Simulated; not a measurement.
## Single-point calculation of SrLaCoO₄ (part 1 of 2)

SrLaCoO₄ (I4mm, 35 atoms in the cell), computed with DFT PBEsol, scalar-relativistic, plane waves, PAW, spin-polarised.

The structure derives from a Materials Project entry. It belongs to a series of runs on one base structure; here: all 5 sites taken by La. Figures and captions count atoms from 1; the log counts them from 0 in places.

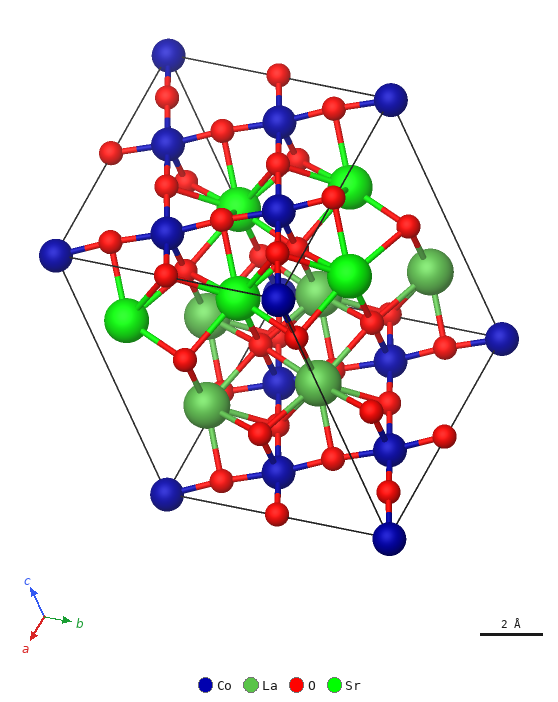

*The input geometry (ball-and-stick view of the cell of the calculation, seen at an oblique angle). An atom can appear more than once, as a periodic image.*

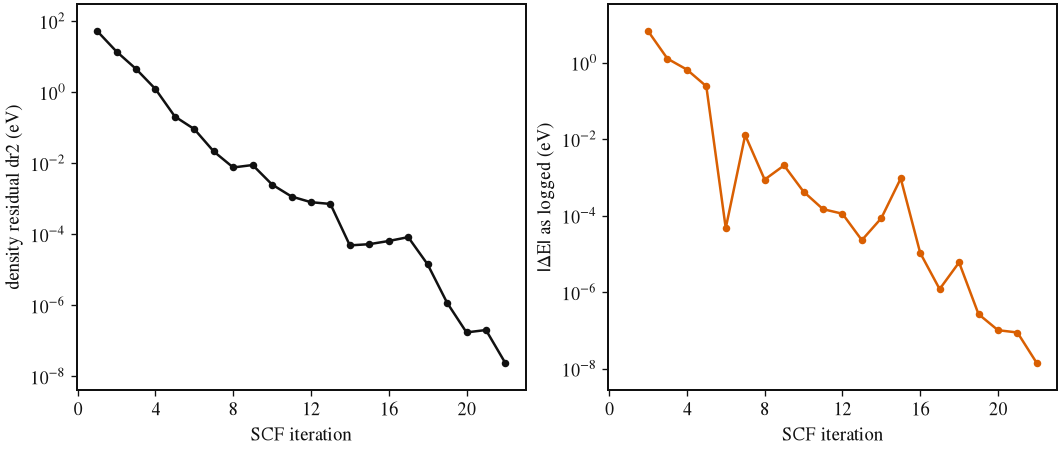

*Convergence of the self-consistent field: density residual dr2 and size of the energy change against the SCF iteration.*

The residual falls almost steadily, with no more than small rises.

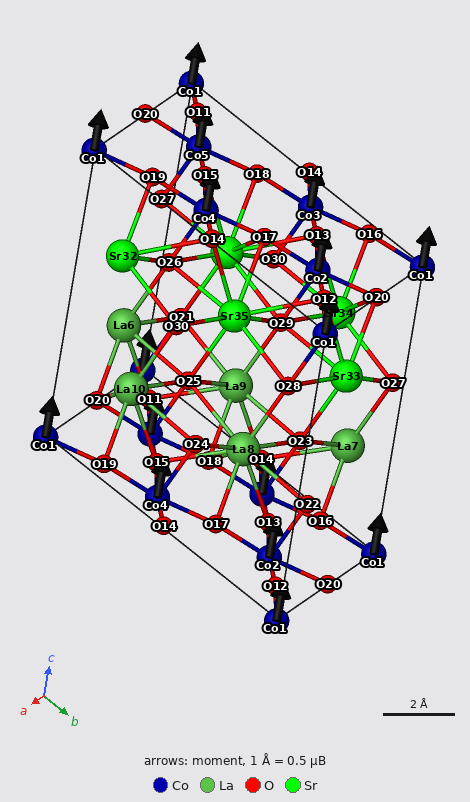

*Magnetic moments of the sites as black arrows (ball-and-stick view of the cell of the calculation, seen slightly off an axis; atoms are numbered from 1 in the order of the input); small moments hardly show. The run is collinear, so the axis drawn is arbitrary.*

Site moments: all 5 Co atoms (0.62 μB). They are counted near the atoms and needn't add up to the moment of the cell.

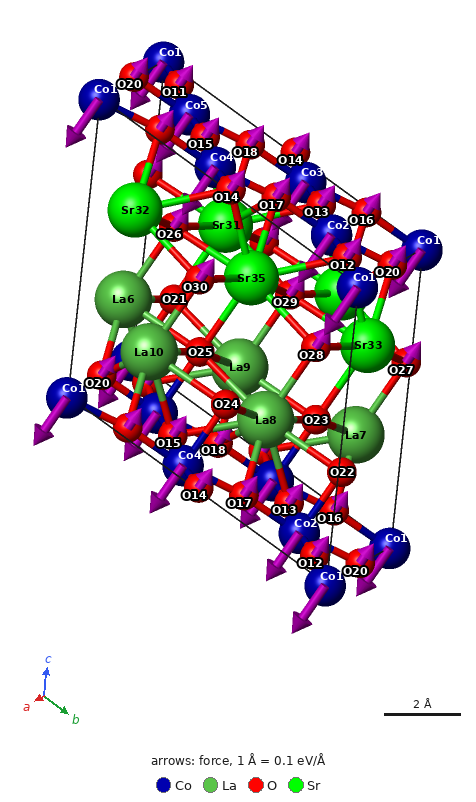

*Forces on the atoms as pink arrows (ball-and-stick view of the cell of the calculation, seen slightly off an axis; atoms are numbered from 1 in the order of the input).*

The largest act on all 5 Co atoms (0.16 eV/Å); O11, O12, O13, O14, O15, O16 and 9 more (0.07 eV/Å). The geometry is not a stationary point of this energy.

The input and output of the run follow.

**Input file**
```yaml
crystal:
  lattice:
    - [-7.564558754, -3.782279377, 0.0]
    - [-3.782279377, 7.564558754, 0.0]
    - [5.6734190655, -1.8911396885, -6.0963241429]
  atoms:
    - { symbol: Co, position: [0.9951720412, 0.9951720412, 0.9903440824], spin: 0.86 }
    - { symbol: Co, position: [0.5951720412, 0.7951720412, 0.9903440824], spin: 0.86 }
    - { symbol: Co, position: [0.1951720412, 0.5951720412, 0.9903440824], spin: 0.86 }
    - { symbol: Co, position: [0.7951720412, 0.3951720412, 0.9903440824], spin: 0.86 }
    - { symbol: Co, position: [0.3951720412, 0.1951720412, 0.9903440824], spin: 0.86 }
    - { symbol: La, position: [0.4394692015, 0.0394692015, 0.2789384029] }
    - { symbol: La, position: [0.0394692015, 0.8394692015, 0.2789384029] }
    - { symbol: La, position: [0.6394692015, 0.6394692015, 0.2789384029] }
    - { symbol: La, position: [0.2394692015, 0.4394692015, 0.2789384029] }
    - { symbol: La, position: [0.8394692015, 0.2394692015, 0.2789384029] }
    - { symbol: O, position: [0.2057157404, 0.1057157404, 0.0114314809] }
    - { symbol: O, position: [0.8057157404, 0.9057157404, 0.0114314809] }
    - { symbol: O, position: [0.4057157404, 0.7057157404, 0.0114314809] }
    - { symbol: O, position: [0.0057157404, 0.5057157404, 0.0114314809] }
    - { symbol: O, position: [0.6057157404, 0.3057157404, 0.0114314809] }
    - { symbol: O, position: [0.1057157404, 0.8057157404, 0.0114314809] }
    - { symbol: O, position: [0.7057157404, 0.6057157404, 0.0114314809] }
    - { symbol: O, position: [0.3057157404, 0.4057157404, 0.0114314809] }
    - { symbol: O, position: [0.9057157404, 0.2057157404, 0.0114314809] }
    - { symbol: O, position: [0.5057157404, 0.0057157404, 0.0114314809] }
    - { symbol: O, position: [0.1598671391, 0.1598671391, 0.3197342782] }
    - { symbol: O, position: [0.7598671391, 0.9598671391, 0.3197342782] }
    - { symbol: O, position: [0.3598671391, 0.7598671391, 0.3197342782] }
    - { symbol: O, position: [0.9598671391, 0.5598671391, 0.3197342782] }
    - { symbol: O, position: [0.5598671391, 0.3598671391, 0.3197342782] }
    - { symbol: O, position: [0.6342853159, 0.2342853159, 0.6685706318] }
    - { symbol: O, position: [0.2342853159, 0.0342853159, 0.6685706318] }
    - { symbol: O, position: [0.8342853159, 0.8342853159, 0.6685706318] }
    - { symbol: O, position: [0.4342853159, 0.6342853159, 0.6685706318] }
    - { symbol: O, position: [0.0342853159, 0.4342853159, 0.6685706318] }
    - { symbol: Sr, position: [0.3597328216, 0.3597328216, 0.7194656431] }
    - { symbol: Sr, position: [0.9597328216, 0.1597328216, 0.7194656431] }
    - { symbol: Sr, position: [0.5597328216, 0.9597328216, 0.7194656431] }
    - { symbol: Sr, position: [0.1597328216, 0.7597328216, 0.7194656431] }
    - { symbol: Sr, position: [0.7597328216, 0.5597328216, 0.7194656431] }
basis:
  ecutwfc: 420
kpoints:
  mp_grid: { grid: [4, 4, 4] }
hamiltonian:
  xc: pbesol
scf:
  occupations: { method: gaussian, width: 0.05 }
  lower_state_search: "off"
output:
  forces: true
  stress: true
  eigenvalues: true
  populations: true
magnetization:
  spin_polarized: true
```

Command:
```bash
dft run input.yaml --threads 8 --pin off --max-ram 14336MiB --backend cpu --events-out ev --progress --plain --runs-dir out
```

**Log**
```
La: projections on atomic orbitals take those of the free atom [Kr 4d10] 4f0 5s2 5p6 5d1 6s2, of charge +0.00 (hamiltonian.pseudopotentials.projection_atoms); the dataset's partial waves leave at most 1.9e-5 of an orbital's norm unspanned inside its sphere
Engine: dft, x86_64-unknown-linux-gnu
Pseudopotentials: kind: paw
Pseudopotential: Co, paw, valence charge 17, recommended cutoff 420 eV (normal), Co.paw
Pseudopotential: La, paw, valence charge 11, recommended cutoff 420 eV (normal), La.paw
Pseudopotential: O, paw, valence charge 6, recommended cutoff 420 eV (normal), O.paw
Pseudopotential: Sr, paw, valence charge 10, recommended cutoff 420 eV (normal), Sr.paw
Functional definition: PBEsol
  exchange = pbesol_x
  correlation = pbesol_c
Crystal: 35 atoms, lattice volume = 436.059 Å³
Basis set: ecut = 420 eV, 8533 PW (Γ), exchange–correlation on 120×120×120 points (8 copies of the dense FFT grid, shifted against one another)
Bands: 193, of which v1, the nominal top of the filled ones, is band 155 counted from 1 (154 counted from 0)
Symmetry: 20 space group operations
Space group: I4mm (ITA 107), of the structure as read, at distance tolerance 7.6e-5 Å
Magnetic group: BNS 107.227 (UNI 887), of the structure as read, at distance tolerance 7.6e-5 Å
k-points: 14 of 64 (time reversal used)
Non-local potential: Co, projectors of the file, l = 0: 3, l = 1: 2, l = 2: 3, l = 3: 1
Non-local potential: La, projectors of the file, l = 0: 3, l = 1: 2, l = 2: 2, l = 3: 3
Non-local potential: O, projectors of the file, l = 0: 2, l = 1: 2, l = 2: 1
Non-local potential: Sr, projectors of the file, l = 0: 3, l = 1: 2, l = 2: 2
PAW form: soft (Blöchl's): semilocal exchange-correlation on the pseudo side does not see the compensation charge
PAW frozen core: Co, regenerated for the run's functional, and the local potential with it (the file was generated under x = pbe(κ = 0.804, μ = 0.2195149727645171), c = pbe(β = 0.06672455060314922))
PAW frozen core: La, regenerated for the run's functional, and the local potential with it (the file was generated under x = pbe(κ = 0.804, μ = 0.2195149727645171), c = pbe(β = 0.06672455060314922))
PAW frozen core: O, regenerated for the run's functional, and the local potential with it (the file was generated under x = pbe(κ = 0.804, μ = 0.2195149727645171), c = pbe(β = 0.06672455060314922))
PAW frozen core: Sr, regenerated for the run's functional, and the local potential with it (the file was generated under x = pbe(κ = 0.804, μ = 0.2195149727645171), c = pbe(β = 0.06672455060314922))
PAW one-centre angular grid: Co, 590 points (default); XC on 64 Gauss nodes
PAW one-centre angular grid: La, 590 points (default); XC on 64 Gauss nodes
PAW one-centre angular grid: O, 110 points (default); XC on 64 Gauss nodes
PAW one-centre angular grid: Sr, 110 points (default); XC on 64 Gauss nodes
Initial density: superposition of atomic densities (chi_scale 0.1, normalization cell, long waves kept (reshape's long-wave potential 0.08 eV rms))
Starting moments: Σ|m| = 4.3 μB on 5 of 35 sites
Initial wavefunctions: pseudopotential atomic-orbital guess
Functional: x = pbesol(κ = 0.804, μ = 0.12345679012345678), c = pbesol(β = 0.046)
SCF iter   1: F=—  HF=-84994.330257 eV  |F-HF|=—  |Δ(HF+E_count)|=         —  Δρ=7.05e-2 (↑5.67e-2 ↓7.05e-2)  dr2=5.29e1  dr2_m=5.71e-1  M=2.906 μB ∫|m|=3.215 μB  β_m=0.30  ethr=3.10e-3  ⟨swp⟩=6.0  Hψ=21728  notcnv=0
preconditioner: auto → Kerker (q_TF=auto, 2.577 Å⁻¹)  [metal: Δε(μ)=0.014 eV  Ē_g=10.540 eV  σ=0.050 eV  W_gap=0.16  n_scr=136 (ndim 8)  ℏωp=28.1 eV  f_vac=0.000  D(μ)=14.57/eV (n_scr^D=112)]
spin=Collinear: Kerker preconditioning applied to the charge; magnetization (m = ρ↑ − ρ↓) channel mixes plain (no charge-response kernel on spin).
SCF iter   2: F=—  HF=-84987.551810 eV  |F-HF|=—  |Δ(HF+E_count)|=    6.78e0  Δρ=3.86e-2 (↑3.86e-2 ↓3.25e-2)  dr2=1.39e1  dr2_m=1.99e-1  M=2.886 μB ∫|m|=3.368 μB  β_m=0.30  ethr=3.10e-3  ⟨swp⟩=3.1  Hψ=10998  notcnv=0  defer=874
SCF iter   3: F=—  HF=-84986.274676 eV  |F-HF|=—  |Δ(HF+E_count)|=    1.28e0  Δρ=1.96e-2 (↑1.93e-2 ↓1.96e-2)  dr2=4.53e0  dr2_m=1.07e-1  M=2.920 μB ∫|m|=3.330 μB  β_m=0.30  ethr=3.10e-3  ⟨swp⟩=2.5  Hψ=6880  notcnv=0  defer=864
SCF iter   4: F=—  HF=-84985.611355 eV  |F-HF|=—  |Δ(HF+E_count)|=   6.63e-1  Δρ=8.55e-3 (↑8.33e-3 ↓8.55e-3)  dr2=1.23e0  dr2_m=3.20e-2  M=3.100 μB ∫|m|=3.472 μB  β_m=1.00  ethr=1.46e-3  ⟨swp⟩=2.9  Hψ=7196  notcnv=0  defer=864
SCF iter   5: F=—  HF=-84985.368557 eV  |F-HF|=—  |Δ(HF+E_count)|=   2.43e-1  Δρ=5.14e-3 (↑4.64e-3 ↓5.14e-3)  dr2=2.07e-1  dr2_m=2.08e-2  M=3.357 μB ∫|m|=3.715 μB  β_m=1.00  ethr=3.97e-4  ⟨swp⟩=2.9  Hψ=9357  notcnv=0  defer=852
SCF iter   6: F=—  HF=-84985.368509 eV  |F-HF|=—  |Δ(HF+E_count)|=   4.75e-5  Δρ=3.27e-3 (↑3.22e-3 ↓3.27e-3)  dr2=9.14e-2  dr2_m=1.79e-4  M=3.346 μB ∫|m|=3.724 μB  β_m=0.30  ethr=6.68e-5  ⟨swp⟩=2.4  Hψ=7826  notcnv=0  defer=841
SCF iter   7: F=—  HF=-84985.381298 eV  |F-HF|=—  |Δ(HF+E_count)|=   1.28e-2  Δρ=1.60e-3 (↑7.36e-4 ↓1.60e-3)  dr2=2.15e-2  dr2_m=1.84e-3  M=3.276 μB ∫|m|=3.670 μB  β_m=0.30  ethr=2.95e-5  ⟨swp⟩=2.0  Hψ=6738  notcnv=0  defer=841
Mixer restart at iter 7: flushing history
spin-set hold released at iteration 7 (site moments contracting): the magnetisation degrees of freedom join the quasi-Newton model from the next iteration; the mixer history was flushed
SCF iter   8: F=—  HF=-84985.382180 eV  |F-HF|=—  |Δ(HF+E_count)|=   8.82e-4  Δρ=7.11e-4 (↑5.34e-4 ↓7.11e-4)  dr2=7.62e-3  dr2_m=7.31e-4  M=3.285 μB ∫|m|=3.680 μB  β_m=0.48  ethr=6.94e-6  ⟨swp⟩=1.8  Hψ=4891  notcnv=0  defer=841
SCF iter   9: F=—  HF=-84985.384252 eV  |F-HF|=—  |Δ(HF+E_count)|=   2.07e-3  Δρ=7.23e-4 (↑6.99e-4 ↓7.23e-4)  dr2=8.93e-3  dr2_m=1.43e-4  M=3.302 μB ∫|m|=3.699 μB  β_m=0.46  ethr=2.46e-6  ⟨swp⟩=2.0  Hψ=9048  notcnv=0  defer=841
SCF iter  10: F=—  HF=-84985.383825 eV  |F-HF|=—  |Δ(HF+E_count)|=   4.27e-4  Δρ=5.36e-4 (↑2.40e-4 ↓5.36e-4)  dr2=2.52e-3  dr2_m=3.34e-4  M=3.320 μB ∫|m|=3.719 μB  β_m=0.71  ethr=2.46e-6  ⟨swp⟩=2.0  Hψ=6297  notcnv=0  defer=841
SCF iter  11: F=—  HF=-84985.383675 eV  |F-HF|=—  |Δ(HF+E_count)|=   1.49e-4  Δρ=3.77e-4 (↑2.24e-4 ↓3.77e-4)  dr2=1.16e-3  dr2_m=2.26e-4  M=3.344 μB ∫|m|=3.745 μB  β_m=0.85  ethr=8.12e-7  ⟨swp⟩=2.5  Hψ=6641  notcnv=0  defer=841
SCF iter  12: F=—  HF=-84985.383562 eV  |F-HF|=—  |Δ(HF+E_count)|=   1.13e-4  Δρ=3.94e-4 (↑3.94e-4 ↓1.61e-4)  dr2=8.03e-4  dr2_m=8.41e-5  M=3.383 μB ∫|m|=3.787 μB  β_m=0.93  ethr=3.73e-7  ⟨swp⟩=2.0  Hψ=6783  notcnv=0  defer=841
SCF iter  13: F=—  HF=-84985.383585 eV  |F-HF|=—  |Δ(HF+E_count)|=   2.30e-5  Δρ=3.12e-4 (↑3.12e-4 ↓1.76e-4)  dr2=7.17e-4  dr2_m=3.55e-5  M=3.403 μB ∫|m|=3.810 μB  β_m=0.88  ethr=2.59e-7  ⟨swp⟩=2.0  Hψ=8102  notcnv=0  defer=841
SCF iter  14: F=—  HF=-84985.383499 eV  |F-HF|=—  |Δ(HF+E_count)|=   8.64e-5  Δρ=1.01e-4 (↑5.71e-5 ↓1.01e-4)  dr2=4.89e-5  dr2_m=1.84e-5  M=3.428 μB ∫|m|=3.837 μB  β_m=0.94  ethr=2.31e-7  ⟨swp⟩=2.0  Hψ=6574  notcnv=0  defer=841
SCF iter  15: F=—  HF=-84985.384443 eV  |F-HF|=—  |Δ(HF+E_count)|=   9.45e-4  Δρ=1.08e-4 (↑5.59e-5 ↓1.08e-4)  dr2=5.29e-5  dr2_m=1.57e-5  M=3.440 μB ∫|m|=3.850 μB  β_m=0.97  ethr=1.58e-8  ⟨swp⟩=2.0  Hψ=8004  notcnv=0  defer=841
SCF iter  16: F=—  HF=-84985.384454 eV  |F-HF|=—  |Δ(HF+E_count)|=   1.07e-5  Δρ=7.88e-5 (↑5.22e-5 ↓7.88e-5)  dr2=6.50e-5  dr2_m=4.56e-6  M=3.456 μB ∫|m|=3.868 μB  β_m=0.87  ethr=1.58e-8  ⟨swp⟩=2.0  Hψ=7839  notcnv=0  defer=841
SCF iter  17: F=—  HF=-84985.384455 eV  |F-HF|=—  |Δ(HF+E_count)|=   1.21e-6  Δρ=1.01e-4 (↑1.01e-4 ↓6.73e-5)  dr2=8.34e-5  dr2_m=1.66e-6  M=3.471 μB ∫|m|=3.883 μB  β_m=0.85  ethr=1.58e-8  ⟨swp⟩=2.0  Hψ=8329  notcnv=0  defer=841
SCF iter  18: F=—  HF=-84985.384449 eV  |F-HF|=—  |Δ(HF+E_count)|=   6.03e-6  Δρ=4.10e-5 (↑4.10e-5 ↓2.54e-5)  dr2=1.43e-5  dr2_m=4.47e-7  M=3.486 μB ∫|m|=3.899 μB  β_m=0.93  ethr=1.58e-8  ⟨swp⟩=1.5  Hψ=5620  notcnv=0  defer=841
SCF iter  19: F=—  HF=-84985.384449 eV  |F-HF|=—  |Δ(HF+E_count)|=   2.68e-7  Δρ=1.25e-5 (↑7.74e-6 ↓1.25e-5)  dr2=1.19e-6  dr2_m=5.74e-8  M=3.500 μB ∫|m|=3.913 μB  β_m=0.96  ethr=4.63e-9  ⟨swp⟩=2.0  Hψ=7395  notcnv=0  defer=841
SCF iter  20: F=—  HF=-84985.384449 eV  |F-HF|=—  |Δ(HF+E_count)|=   1.02e-7  Δρ=3.45e-6 (↑3.45e-6 ↓2.73e-6)  dr2=1.74e-7  dr2_m=9.41e-9  M=3.502 μB ∫|m|=3.916 μB  β_m=0.98  ethr=3.84e-10  ⟨swp⟩=2.0  Hψ=7753  notcnv=0  defer=841
SCF iter  21: F=—  HF=-84985.384449 eV  |F-HF|=—  |Δ(HF+E_count)|=   8.87e-8  Δρ=3.94e-6 (↑3.94e-6 ↓3.67e-6)  dr2=2.03e-7  dr2_m=3.14e-10  M=3.504 μB ∫|m|=3.918 μB  β_m=0.96  ethr=3.23e-11  ⟨swp⟩=12.9  Hψ=28603  notcnv=0
SCF iter  22: F=-84985.384449 eV  HF=-84985.384449 eV  |F-HF|=2.04e-8  |Δ(HF+E_count)|=   1.40e-8  Δρ=1.18e-6 (↑1.18e-6 ↓1.07e-6)  dr2=2.37e-8  dr2_m=3.11e-11  M=3.504 μB ∫|m|=3.918 μB  ethr=3.23e-11  ⟨swp⟩=2.0  Hψ=14973  notcnv=0
SCF 1 converged in 22 iterations: F = -84985.384449 eV  dr2 = 2.37e-8
  greatest PAW one-centre occupation: 1.001 electrons in one spin orbital (limit 2), on the Co atom at site 4 (counted from 0), in its partial waves of l = 1
SCF converged after 22 iterations
Magnetization: 3.5043 μB (156.7522 up, 153.2478 down)
Absolute magnetization: 3.9306 μB (∫|ρ↑−ρ↓|, with the PAW one-centre terms)
Spin contamination: 0.0439 ħ² per cell (⟨S²⟩ above its minimum at these occupations)
Per-site moments (μB) at R_I (Å): [(0.6201541103326002, 0.781895449395416), (0.6201541103326, 0.7818954493954158), (0.6201541103325996, 0.7818954493954154), (0.6201541103325999, 0.7818954493954156), (0.6201541103326002, 0.7818954493954158), (0.0005577411477505688, 0.9798213001066913), (0.0005577411477506248, 0.9798213001066913), (0.0005577411477505656, 0.9798213001066913), (0.0005577411477505309, 0.9798213001066913), (0.0005577411477505681, 0.9798213001066913), (0.025215492476046538, 0.7818954493954158), (0.02521549247604659, 0.781895449395416), (0.025215492476046483, 0.7818954493954156), (0.025215492476046614, 0.781895449395416), (0.025215492476046653, 0.781895449395416), (0.02521549247604651, 0.7818954493954154), (0.02521549247604633, 0.7818954493954156), (0.025215492476046493, 0.781895449395416), (0.02521549247604645, 0.781895449395416), (0.02521549247604644, 0.7818954493954161), (-0.010576634366677565, 0.8283286287746654), (-0.010576634366677547, 0.8283286287746654), (-0.01057663436667757, 0.8283286287746654), (-0.010576634366677598, 0.8283286287746654), (-0.010576634366677573, 0.8283286287746654), (-0.0059675178306920545, 0.8091745428677712), (-0.00596751783069208, 0.8091745428677712), (-0.005967517830692072, 0.8091745428677712), (-0.005967517830692058, 0.8091745428677712), (-0.0059675178306920085, 0.8091745428677712), (0.0005614313826425642, 1.005217937837124), (0.000561431382642605, 1.005217937837124), (0.000561431382642546, 1.005217937837124), (0.0005614313826425671, 1.005217937837124), (0.0005614313826425953, 1.005217937837124)]
Free energy (F): -84985.384449 eV
Harris-Foulkes:  -84985.384449 eV  (|F-HF|=2.04e-8)
Internal energy: -84985.361013 eV  (E = F + TS)
E sigma→0 (E₀):  -84985.372731 eV
Entropy (-TS):   -0.023437 eV (-0.670 meV/atom)
Fermi energy:    12.560861 eV
--- Per-component energies (eV) ---
  E_band       = -1600.709494
  E_kinetic    = 7960.496209
  E_local      = -33430.810083  (includes V_loc(G=0)·N_el)
  E_nonlocal   = 4753.423952
  E_hartree    = 13612.598027
  E_xc         = -3813.712737
  E_vxc        = -4460.586827  (∫ρ·V_xc dr)
  E_paw        = -50309.436406  (= ΣΔE_a)
  E_vpaw       = -3648.450232  (= ΣTr[D̂ρ^β])
  E_aug_tail   = 0.048163  (compensation charges beyond the density's cutoff)
  E_ewald      = -23761.135277
  E_core_change = 3.167139  (= ΣΔE_core)
  E_smearing   = -0.023437  (= −TS)
  E_closure    = 0.000000  (closes the sum)
  Σ components = -84985.384449   (vs F -84985.384449, Δ=0.00e0)
```

Time and hardware: the PBEsol single point behind this (35 atoms in its input) took 58 s of wall time on 8 threads of Intel Xeon 6975P-C (Granite Rapids), with a peak memory of 4.1 GiB. The host was shared with other jobs. The program was a development build.
